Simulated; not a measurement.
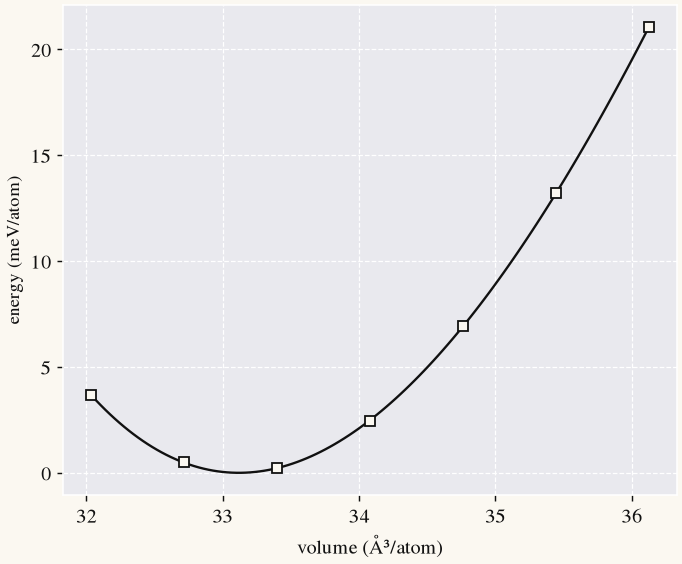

The picture above shows the energy against volume for Gd, space group P-3m1 (No. 164).

Cell as given: a = 3.656 Å, b = 3.656 Å, c = 11.780 Å, α = 90.00°, β = 90.00°, γ = 120.00°; 4 atoms.

Computed with an electronic-structure code: plane-wave DFT, collinear spins; energies at scaled volumes of the given cell, shape and fractions fixed, counted from the fit's minimum, third-order Birch-Murnaghan fit. Level: PBE, collinear spin.

- k mesh: 8×8×3
- occupations: Fermi–Dirac
- smearing width: 0.05 eV
- potentials: built-in PAW
- wave cutoff: 420 eV
- density cutoff: 1680 eV

What equilibrium volume and bulk modulus follow from the curve?

A third-order Birch–Murnaghan fit gives V0 = 33.12 Å³/atom, B0 = 30.6 GPa and B′ = 6.4.

Caveats: a known weakness of the program can leave such a cell on a higher state; shape and atomic fractions are frozen while scaling, which makes layered, chain and framework solids too stiff.

Timing: the PBE equation of state behind this (4 atoms in its input) took 2.4 min of wall time on 2 threads of Arm Neoverse V2. The host was shared, so the time is rough. The program was a development build.
